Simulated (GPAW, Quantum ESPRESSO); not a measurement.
# S K-edge XANES of Na2S (Fm-3m), part 2 of 4

Aim: the S K edge of Na2S (Fm-3m) by two routes, a Lanczos recursion (XSpectra) and a sum over empty bands (GPAW), to see which features are robust.

Quantum ESPRESSO 7.5 and GPAW 26.7.0; core-hole supercells, plane-wave PAW LDA.

So far. Step 2 (Ground state of the crystal (Quantum ESPRESSO)): The mesh shows a gap of 2.23 eV, so the hole is first treated in a charged cell, without the excited electron. Step 3 (Spectrum without a core hole, S atom 1 (Quantum …): Main maxima below 24 eV (height): 2.6 eV (0.92), 5.0 eV (1.89), 9.6 eV (0.97), 11.7 eV (2.04), 14.8 eV (1.56), 18.3 eV (1.31) and 19.7 eV (1.17). A K edge sees empty p states on the absorber.

The database entry behind the starting cell differs from later determinations by our own check (about 0.15 % long), so it need not match the best structure at ambient conditions.

### 6. The atom with a core hole (Quantum ESPRESSO)

Level of this step: all-electron atom with a core hole and its PAW potential, LDA, scalar-relativistic (Quantum ESPRESSO).

The frozen core must hold the hole, so the absorber gets a data set of its own.

The input, S.lda-nl-kjpaw-1sch.ld1.in:

```
&input
   title='S', zed=16., rel=1, iswitch=3, dft='PZ',
   config='1s1 2s2 2p6 3s2 3p5 3d-1'
/
&inputp
   file_pseudopw='S.lda-nl-kjpaw-1sch.UPF', author='',
   lpaw=.true.,
   pseudotype=3,
   lloc=2,
   which_augfun='PSQ',
   rmatch_augfun_nc=.true.,
   nlcc=.true.,
   new_core_ps=.true.,
   rcore=1.5,
   tm=.true.,
   zval=7,
   lgipaw_reconstruction=.true., use_paw_as_gipaw=.true.
/
5
3S  1  0  2.00  0.00  1.50  1.70  0.0
3S  1  0  0.00  6.00  1.50  1.70  0.0
3P  2  1  5.00  0.00  1.50  1.70  0.0
3P  2  1  0.00  3.00  1.50  1.70  0.0
3D  3  2  0.00  1.50  1.60  1.60  0.0
```

Run with:

```sh
ld1.x < S.lda-nl-kjpaw-1sch.ld1.in > S.lda-nl-kjpaw-1sch.ld1.out
```

The program printed:

```text
     [... banner and references ...]
PAW data will be used for GIPAW calculation
     --------------------------- All-electron run ----------------------------

     S
     scalar relativistic calculation

     atomic number is 16.00
     dft =PZ   lsd =0 sic =0 latt =0  beta=0.20 tr2=1.0E-14
     Exchange-correlation= PZ
                           (   1   1   0   0   0   0   0)
     mesh =1151 r(mesh) =  99.72449 a.u. xmin = -7.00 dx = 0.01250
     1 Ry =  13.60569312 eV, c = 137.03599908

     n l     nl                  e(Ry)          e(Ha)          e(eV)
     1 0     1S 1( 1.00)      -188.2481       -94.1240     -2561.2453
     2 0     2S 1( 2.00)       -17.7543        -8.8771      -241.5591
     2 1     2P 1( 6.00)       -14.1126        -7.0563      -192.0117
[...]
final scf error:  5.9E-15 reached in  31 iterations

     Etot =    -614.015646 Ry,    -307.007823 Ha,   -8354.108453 eV

     Ekin =     615.127413 Ry,     307.563707 Ha,    8369.234816 eV
     Encl =   -1500.848416 Ry,    -750.424208 Ha,  -20420.082973 eV
     Eh   =     312.508739 Ry,     156.254369 Ha,    4251.897998 eV
     Exc  =     -40.803382 Ry,     -20.401691 Ha,    -555.158293 eV

     normalization and overlap integrals

     s(1S/1S) =  1.000000  <r> =   0.0954  <r2> =    0.0122  r(max) =   0.0625
     s(1S/2S) = -0.001135
     s(1S/3S) = -0.000363
     s(2S/2S) =  1.000000  <r> =   0.4577  <r2> =    0.2488  r(max) =   0.3734
     s(2S/3S) = -0.000195
     s(2P/2P) =  1.000000  <r> =   0.4094  <r2> =    0.2087  r(max) =   0.3019
     s(2P/3P) = -0.000144
     s(3S/3S) =  1.000000  <r> =   1.5705  <r2> =    2.8774  r(max) =   1.3033
     s(3P/3P) =  1.000000  <r> =   1.8394  <r2> =    4.0846  r(max) =   1.4225

[...]
final scf error:  5.9E-15 reached in  31 iterations

     Etot =    -614.015646 Ry,    -307.007823 Ha,   -8354.108453 eV

     Ekin =     615.127413 Ry,     307.563707 Ha,    8369.234816 eV
     Encl =   -1500.848416 Ry,    -750.424208 Ha,  -20420.082973 eV
     Eh   =     312.508739 Ry,     156.254369 Ha,    4251.897998 eV
     Exc  =     -40.803382 Ry,     -20.401691 Ha,    -555.158293 eV

     normalization and overlap integrals

     s(1S/1S) =  1.000000  <r> =   0.0954  <r2> =    0.0122  r(max) =   0.0625
     s(1S/2S) = -0.001135
     s(1S/3S) = -0.000363
     s(2S/2S) =  1.000000  <r> =   0.4577  <r2> =    0.2488  r(max) =   0.3734
     s(2S/3S) = -0.000195
     s(2P/2P) =  1.000000  <r> =   0.4094  <r2> =    0.2087  r(max) =   0.3019
     s(2P/3P) = -0.000144
     s(3S/3S) =  1.000000  <r> =   1.5705  <r2> =    2.8774  r(max) =   1.3033
     s(3P/3P) =  1.000000  <r> =   1.8394  <r2> =    4.0846  r(max) =   1.4225

     ------------------------ End of All-electron run ------------------------

     ---------------------- Testing the pseudopotential ----------------------

     S
     scalar relativistic calculation

     atomic number is 16.00   valence charge is  7.00
     dft = SLA  PZ   NOGX NOGC   lsd =0 sic =0 latt =0  beta=0.20 tr2=1.0E-14
     mesh =1151 r(mesh) =  99.72449 xmin = -7.00 dx = 0.01250

     n l     nl             e AE (Ry)        e PS (Ry)    De AE-PS (Ry)
     1 0     3S   1( 2.00)       -1.45077       -1.45078        0.00000
     2 1     3P   1( 5.00)       -0.64806       -0.64807        0.00000

     eps = 1.5E-17  iter =  4

     Etot =    -614.015646 Ry,    -307.007823 Ha,   -8354.108453 eV
     Etotps =   -63.747696 Ry,     -31.873848 Ha,    -867.331583 eV

     Ekin =      38.094790 Ry,      19.047395 Ha,     518.306018 eV
     Encl =     -86.334792 Ry,     -43.167396 Ha,   -1174.644681 eV
     Ehrt =      25.295685 Ry,      12.647842 Ha,     344.165322 eV
     Ecxc =     -40.803378 Ry,     -20.401689 Ha,    -555.158243 eV
     (Ecc =      -0.176558 Ry,      -0.088279 Ha,      -2.402190 eV)

     ---------------------- End of pseudopotential test ----------------------
```

Run time: 0.73 s. Hardware: 1 MPI rank of Arm Neoverse V1, shared host; peak memory 0.12 GiB.

Removing the core electron and adding it to the valence shell costs the free atom 2471.4 eV.

### 7. Supercell with FCH, S atom 1 (Quantum ESPRESSO)

The holes are 6.5 Å apart. The excited electron is left out and a uniform background balances the charge.

The input, scf.in:

```
&control
   calculation='scf', prefix='x', pseudo_dir='../pp', outdir='tmp', tprnfor=.true.
/
&system
   ibrav=0, nat=12, ntyp=3, nbnd=52
   ecutwfc=62, ecutrho=360
   occupations='fixed'
   tot_charge=1
/
&electrons
   conv_thr=1.2e-07, electron_maxstep=120
   mixing_beta=0.5
/
ATOMIC_SPECIES
S0 1.0 S.lda-nl-kjpaw-1sch.UPF
S 1.0 S.lda-nl-kjpaw.UPF
Na 1.0 Na.lda-spnl-kjpaw.UPF
CELL_PARAMETERS angstrom
  0.00000000 0.00000000 6.54700000
  6.54700000 0.00000000 0.00000000
  0.00000000 6.54700000 0.00000000
ATOMIC_POSITIONS crystal
S0   0.00000000 0.00000000 0.00000000
S    0.00000000 0.50000000 0.50000000
S    0.50000000 0.50000000 0.00000000
S    0.50000000 0.00000000 0.50000000
Na   0.75000000 0.75000000 0.75000000
Na   0.75000000 0.25000000 0.25000000
Na   0.25000000 0.25000000 0.75000000
Na   0.25000000 0.75000000 0.25000000
Na   0.25000000 0.25000000 0.25000000
Na   0.25000000 0.75000000 0.75000000
Na   0.75000000 0.75000000 0.25000000
Na   0.75000000 0.25000000 0.75000000
K_POINTS automatic
3 3 3 0 0 0
```

Run with:

```sh
OMP_NUM_THREADS=1 mpirun --oversubscribe --bind-to none -np 4 pw.x -nk 4 -in scf.in > scf.out
```

The program printed:

```text
     [... banner and references ...]
[banner, memory and clock lines left out]
using ibrav=0 with symmetry is DISCOURAGED, use correct ibrav instead

     G-vector sticks info

     bravais-lattice index     =            0
     lattice parameter (alat)  =      12.3720  a.u.
     unit-cell volume          =    1893.7543 (a.u.)^3
     number of atoms/cell      =           12
     number of atomic types    =            3
     number of electrons       =        96.00
     number of Kohn-Sham states=           52
     kinetic-energy cutoff     =      62.0000  Ry
     charge density cutoff     =     360.0000  Ry
     scf convergence threshold =      1.2E-07
     mixing beta               =       0.5000
     number of iterations used =            8  plain     mixing
     Exchange-correlation= SLA  PZ   NOGX NOGC
                           (   1   1   0   0   0   0   0)

     celldm(1)=  12.372037  celldm(2)=   0.000000  celldm(3)=   0.000000
     celldm(4)=   0.000000  celldm(5)=   0.000000  celldm(6)=   0.000000

     crystal axes: (cart. coord. in units of alat)
               a(1) = (   0.000000   0.000000   1.000000 )
               a(2) = (   1.000000   0.000000   0.000000 )
               a(3) = (   0.000000   1.000000   0.000000 )

     reciprocal axes: (cart. coord. in units 2 pi/alat)
               b(1) = (  0.000000  0.000000  1.000000 )
               b(2) = (  1.000000  0.000000  0.000000 )
               b(3) = (  0.000000  1.000000  0.000000 )

     ../pp/S.lda-nl-kjpaw-1sch.UPF
     Pseudo is Projector augmented-wave + core cor, Zval =  7.0
     Shape of augmentation charge: PSQ
     Using radial grid of 1151 points,  4 beta functions with:
                l(1) =   0
[...]
estimated scf accuracy    <       0.00000045 Ry

     iteration #  8     ecut=    62.00 Ry     beta= 0.50
     Davidson diagonalization with overlap
     ethr =  4.66E-10,  avg # of iterations =  2.0

     End of self-consistent calculation

          k = 0.0000 0.0000 0.0000 ( 15515 PWs)   bands (ev):

   -48.0317 -48.0273 -48.0273 -48.0273 -48.0232 -48.0232 -48.0232 -48.0189
   -20.6129 -20.5853 -20.5853 -20.5853 -20.5692 -20.5692 -20.5621 -20.5621
   -20.5621 -20.5545 -20.5545 -20.5545 -20.5129 -20.5005 -20.5005 -20.5005
   -20.4969 -20.4969 -20.4969 -20.4807 -20.4807 -20.4807 -20.4741 -20.4741
   -12.4503  -8.1005  -7.8580  -7.8580  -2.0857  -2.0857  -2.0857   0.7241
     0.7241   0.7241   1.4086   1.4086   1.4086   1.8069   1.8069   1.8069
     3.7021   5.2820   5.2820   5.6999

     [... bands of 3 further k-points ...]

     highest occupied, lowest unoccupied level (ev):     1.8193    3.7021

!    total energy              =   -1118.65852242 Ry
     total all-electron energy =     -5590.732373 Ry
     estimated scf accuracy    <       0.00000002 Ry

     The total energy is the sum of the following terms:
     one-electron contribution =    -652.47092247 Ry
     hartree contribution      =     360.92412574 Ry
     xc contribution           =    -135.66192785 Ry
     ewald contribution        =    -413.59039851 Ry
     one-center paw contrib.   =    -277.85939933 Ry

     convergence has been achieved in   8 iterations

     Forces acting on atoms (cartesian axes, Ry/au):

     atom    1 type  1   force =     0.00000000    0.00000000    0.00000000
     atom    2 type  2   force =     0.00000000    0.00000000    0.00000000
     atom    3 type  2   force =     0.00000000    0.00000000    0.00000000
[...]
atom   11 type  3   force =    -0.01017162    0.01017162   -0.01017162
     atom   12 type  3   force =     0.01017162   -0.01017162   -0.01017162

     Total force =     0.049831     Total SCF correction =     0.000012

     XML data file, charge density, pseudopotentials, collected wavefunctions
```

The job ended after 16 s (4 MPI ranks; peak memory 0.25 GiB).

Energy with the hole: -76065.789 eV, cores included.

### 8. Spectrum with FCH, S atom 1 (Quantum ESPRESSO)

The Lanczos recursion gives the spectrum without computing empty bands; each polarisation needs a run of its own on the full k mesh. xe0 is set between filled and empty states, and states below it are cut. The file of filecore holds the core orbital, taken from the hole-free data set.

The input, xspectra.in:

```
&input_xspectra
   calculation='xanes_dipole', edge='K'
   prefix='x', outdir='tmp', xiabs=1, xe0=2.7607
   xonly_plot=.false., x_save_file='xanes.sav'
   xniter=3000, xcheck_conv=20, xerror=0.005
   xcoordcrys=.false., xepsilon(1)=1, xepsilon(2)=0, xepsilon(3)=0
/
&plot
   xnepoint=413, xemin=-10, xemax=45, terminator=.true., cut_occ_states=.true.
   xgamma=0.4
/
&pseudos
   filecore='../S.wfc'
/
&cut_occ
   cut_desmooth=0.1, cut_stepl=0.05, cut_stepu=0.05, cut_ierror=1e-5
/
4 4 4 0 0 0
```

Run with:

```sh
OMP_NUM_THREADS=1 mpirun --oversubscribe --bind-to none -np 4 xspectra.x -nk 4 -in xspectra.in > xspectra.out
```

The program printed:

```text
     [... banner and references ...]
Reading input_file

     calculation: xanes_dipole

     xepsilon  [cartesian coordinates]:   1.000000   0.000000   0.000000

     xonly_plot: FALSE
        => complete calculation: Lanczos + spectrum plot

     filecore (core-wavefunction file): ../S.wfc

     main plot parameters:
        cut_occ_states: TRUE
        gamma_mode:  constant
        -> using xgamma [eV]:  0.40
        xemin [eV]: -10.00
        xemax [eV]:  45.00
        xnepoint:  413
        xe0 [eV]:   2.760700 (energy zero read in input file)

     WARNING: variable ef_r is obsolete

                      Reading SCF save directory: x.save

     tmp/x.save/

     Exchange-correlation= PZ
                           (   1   1   0   0   0   0   0)

     G-vector sticks info

                           Getting the Fermi energy

     From SCF save directory:
        ehomo [eV]:    1.8193 (highest occupied level)
        elumo [eV]:    3.7021 (lowest occupied level)
        ef    [eV]:    1.8193

     -> ef (in eV) will be written in x_save_file

                           Energy zero of the spectrum

     -> ef will NOT be used as energy zero of the spectrum
       (because xe0 read in input file)

     G-vector sticks info

     bravais-lattice index     =            0
     lattice parameter (alat)  =      12.3720  a.u.
     unit-cell volume          =    1893.7543 (a.u.)^3
     number of atoms/cell      =           12
     number of atomic types    =            3
     number of electrons       =        96.00
     number of Kohn-Sham states=           52
     kinetic-energy cutoff     =      62.0000  Ry
     charge density cutoff     =     360.0000  Ry
     Exchange-correlation= PZ
                           (   1   1   0   0   0   0   0)

     celldm(1)=  12.372037  celldm(2)=   0.000000  celldm(3)=   0.000000
     celldm(4)=   0.000000  celldm(5)=   0.000000  celldm(6)=   0.000000

     crystal axes: (cart. coord. in units of alat)
               a(1) = (   0.000000   0.000000   1.000000 )
               a(2) = (   1.000000   0.000000   0.000000 )
               a(3) = (   0.000000   1.000000   0.000000 )

     reciprocal axes: (cart. coord. in units 2 pi/alat)
               b(1) = (  0.000000  0.000000  1.000000 )
               b(2) = (  1.000000  0.000000  0.000000 )
               b(3) = (  0.000000  1.000000  0.000000 )

     ../pp/S.lda-nl-kjpaw-1sch.UPF
     Pseudo is Projector augmented-wave + core cor, Zval =  7.0
     Shape of augmentation charge: PSQ
     Using radial grid of 1151 points,  4 beta functions with:
                l(1) =   0
                l(2) =   0
                l(3) =   1
                l(4) =   1
     Q(r) pseudized with 0 coefficients

     ../pp/S.lda-nl-kjpaw.UPF
     Pseudo is Projector augmented-wave + core cor, Zval =  6.0
     Shape of augmentation charge: PSQ
     Using radial grid of 1151 points,  4 beta functions with:
                l(1) =   0
                l(2) =   0
                l(3) =   1
                l(4) =   1
     Q(r) pseudized with 0 coefficients

     PseudoPot. #3 for Na:     Pseudo is Projector augmented-wave + core cor, Zval =  9.0

     atomic species   valence    mass     pseudopotential
     S0                7.00     1.00000     S ( 1.00)
     S                 6.00     1.00000     S ( 1.00)
     Na                9.00     1.00000     Na( 1.00)

     48 Sym. Ops., with inversion, found

   Cartesian axes

     site n.     atom                  positions (alat units)
         1        S0     tau(   1) = (   0.0000000   0.0000000   0.0000000  )
         2        S      tau(   2) = (   0.5000000   0.5000000   0.0000000  )
         3        S      tau(   3) = (   0.5000000   0.0000000   0.5000000  )
         4        S      tau(   4) = (   0.0000000   0.5000000   0.5000000  )
         5        Na     tau(   5) = (   0.7500000   0.7500000   0.7500000  )
         6        Na     tau(   6) = (   0.2500000   0.2500000   0.7500000  )
         7        Na     tau(   7) = (   0.2500000   0.7500000   0.2500000  )
[...]
k(    3) = (   0.0000000   0.5000000   0.0000000), wk =   0.0312500
        k(    4) = (   0.0000000   0.7500000   0.0000000), wk =   0.0312500
        k(    5) = (   0.2500000   0.0000000   0.0000000), wk =   0.0312500
[...]
k(   62) = (   0.7500000   0.2500000   0.7500000), wk =   0.0312500
        k(   63) = (   0.7500000   0.5000000   0.7500000), wk =   0.0312500
        k(   64) = (   0.7500000   0.7500000   0.7500000), wk =   0.0312500

     Dense  grid:   218527 G-vectors     FFT dimensions: (  75,  75,  75)

     Smooth grid:   124487 G-vectors     FFT dimensions: (  64,  64,  64)

     The potential is recalculated from file :
     tmp/x.save/charge-density

     Starting wfcs are   56 atomic wfcs
     Checking if some PAW data can be deallocated...

               Reading core wavefunction file for the absorbing atom

     ../S.wfc successfully read

                              Attributing the PAW radii
                     for the absorbing atom [units: Bohr radius]

        PAW proj 1: r_paw(l= 0)= 2.55  (1.5*r_cut)
        PAW proj 2: r_paw(l= 0)= 2.55  (1.5*r_cut)
        PAW proj 3: r_paw(l= 1)= 2.55  (1.5*r_cut)
        PAW proj 4: r_paw(l= 1)= 2.55  (1.5*r_cut)

        NB: The calculation will not necessary use all these r_paw values.
            - For a edge in the electric-dipole approximation,
              only the r_paw(l=1) values are used.
            - For a K edge in the electric-quadrupole approximation,
              only the r_paw(l=2) values are used.

            - For a L2 or L3 edge in the electric-quadrupole approximation,

              all projectors (s, p and d) are used.

                          Starting XANES calculation
                     in the electric dipole approximation

     Method of calculation based on the Lanczos recursion algorithm
        - STEP 1: Construction of a kpoint-dependent Lanczos basis,
          in which the Hamiltonian is tridiagonal (each 'iter'
          corresponds to the calculation of one more Lanczos vector)
        - STEP 2: Calculation of the cross-section as a continued fraction
          averaged over the k-points.

     ... Begin STEP 1 ...

        Radial transition matrix element(s) used in the calculation of the
        initial vector of the Lanczos basis (|tilde{phi}_abs> normalized)
        | For PAW proj. (l=1) #1: radial matrix element =   0.020214495
        | For PAW proj. (l=1) #2: radial matrix element =   0.028470800

NB: the    16 k-point are not all listed below because npool=  4
        |-------------------------------------------------------------
        ! k-point #     1:  ( 0.0000,  0.0000,  0.0000),  0.0312,   1
        |-------------------------------------------------------------
 okvan= T
        |   Norm of the initial Lanczos vector: 0.19150687E-01
        |   Estimated error at iter     20:   1.00472822
        |   Estimated error at iter     40:   1.05864961
        |   Estimated error at iter     60:   1.02568160
        |   Estimated error at iter     80:   0.57524484
        |   Estimated error at iter    100:   0.47391187
[...]
!   => CONVERGED at iter    260 with error=  0.00211557
        |-------------------------------------------------------------
        ! k-point #     2:  ( 0.0000,  0.2500,  0.0000),  0.0312,   1
        |-------------------------------------------------------------
 okvan= T
        |   Norm of the initial Lanczos vector: 0.19152559E-01
[...]
!   => CONVERGED at iter    740 with error=  0.00149587
        |-------------------------------------------------------------
     [... 13 further k-points ...]
        ! k-point #    16:  ( 0.7500,  0.7500,  0.0000),  0.0312,   1
        |-------------------------------------------------------------
 okvan= T
        |   Norm of the initial Lanczos vector: 0.19152850E-01
[...]
|   Estimated error at iter   1180:   0.00511934
        |   Estimated error at iter   1200:   0.00840921
        |   Estimated error at iter   1220:   0.00762383
        !   => CONVERGED at iter   1240 with error=  0.00432645

     Results of STEP 1 successfully written in x_save_file
     x_save_file name:
     ->  xanes.sav
     x_save_file version:  2

     ... End STEP 1 ...

     ... Begin STEP 2 ...

     The spectrum is calculated using the following parameters:
        xe0 [eV]:    2.7607
        the occupied states are elimintate from the spectrum
        xemin [eV]: -10.00
        xemax [eV]:  45.00
        xnepoint:  413
        constant broadening parameter [eV]:    0.400
        Core level energy [eV]:  -2472.
         (from electron binding energy of neutral atoms in X-ray data booklet)

     Cross-section successfully written in xanes.dat

     ... End STEP 2 ...

                                END JOB XSpectra
```

It took 2.9 min on 4 MPI ranks; peak memory 0.19 GiB.

The S K spectrum, S atom 1, full core hole (charged cell) (energy from the lowest empty level; intensity scaled to a mean of 1 over the first 20 eV; the points at xe0, where the cut of filled states can leave a spike, are interpolated):

```
E (eV)  intensity
  -2.0       0.04
  -0.5       0.07
   1.0       0.28
   2.5       0.87
   4.0       1.65
   5.5       1.24
   7.0       0.64
   8.5       0.79
  10.0       1.68
  11.5       1.27
  13.0       1.00
  14.5       1.42
  16.0       0.75
  17.5       0.99
  19.0       0.95
  20.5       0.78
  22.0       0.71
  23.5       0.57
  25.0       0.42
  26.5       0.44
  28.0       1.05
  29.5       1.00
  31.0       1.24
```

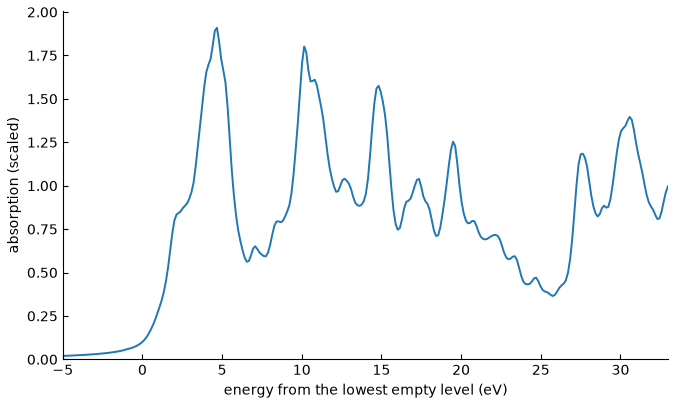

The S K edge, S atom 1, full core hole (charged cell): main maxima at 4.7, 10.2 and 14.8 eV.

Main maxima below 24 eV (height): 4.7 eV (1.91), 10.2 eV (1.80), 12.7 eV (1.04), 14.8 eV (1.57), 17.4 eV (1.04) and 19.5 eV (1.25). 

The hole costs E(hole) − E(ground) = 2469.74 eV, and the lowest empty level of the hole cell lies at 3.70 eV, which puts the zero at 2473.44 eV. One term is added: -16.82 eV, since the hole is spin-paired here and a spin-polarised one costs that much less in the free atom (computed apart). The photon energy is then 2456.62 eV. The functional and the charged cell's background leave an error in such absolute values: in the free atom LDA prices this hole 9.1 eV below PBE (computed apart), and PBE is itself good to a few eV.

(Part 2 of 4 ends here.)

[Banner, clock and machine lines of the logs are left out without a mark of their own.]

[Logs are printed without paths, hosts, clocks, repeated set-up lines and the standing remarks that a program may print on its own settings, such as how far it seeks lower states.]

[Hosts, paths, dates, database ids (printed as entryN), source tags and the programs' standing remarks are cut or masked in the printed files.]

[Lists of maxima count a maximum above −3 eV only where it reaches 4 % of the highest in the window and stands out from its surroundings by 2 % of it (1.5 % where it reaches 55 %); shoulders and weaker maxima are passed over, and of the rest the first, up to two pre-edge ones and the few strongest are named.]
